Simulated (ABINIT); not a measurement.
```
Se Ti
1.0
     4.17836    0.00000    0.00000
     0.00000    4.17836    0.00000
     0.00000    0.00000    5.98442
Se Ti
2 2
Direct
  0.00000 0.50000 0.76056
  0.50000 0.00000 0.23944
  0.00000 0.00000 0.00000
  0.50000 0.50000 0.00000
```

Space group P4/nmm; a structure from a database of computed crystals, not necessarily the ambient phase; computed pressure about −3 GPa in this cell.

Computed with Kohn-Sham DFT of a periodic cell, r2SCAN, JTH PAW PBE v2.0 (ABINIT 10.8.3).

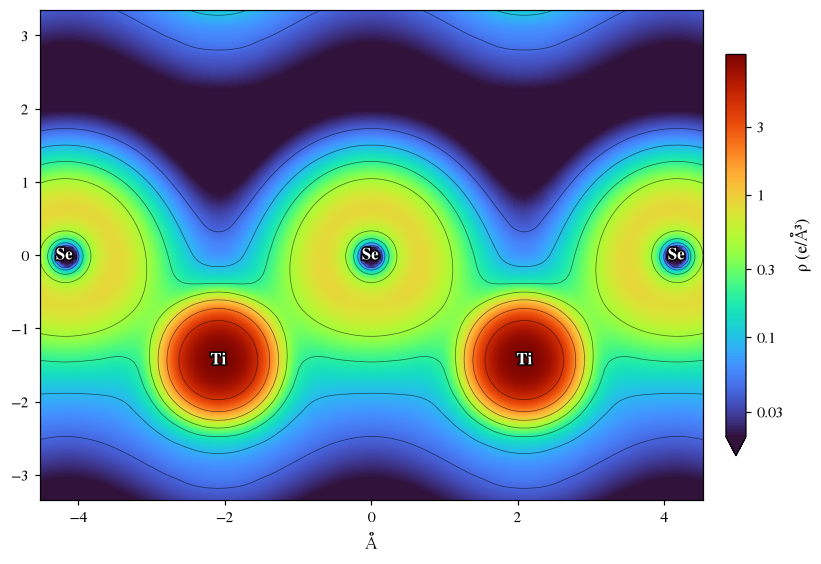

TiSe. Valence electron density on the (010) plane of the conventional cell.

The density is the valence pseudo-density of a PAW calculation; it isn't the true density close to the nuclei.

**Read the bonding off the picture.**

The plane passes through Se and Ti nuclei. Ti–Se (2.53 Å): the density is about 0.4 e/Å³ at the midpoint. Between the atoms the lowest density in this plane is 0.009 e/Å³.

Run time: the r2SCAN band structure behind this (4 atoms in its input) needed 9.5 min (wall time) on one thread of Arm Neoverse V2. Launch command: `abinit run.abi > log 2>&1`. The host was shared, so the time is rough.
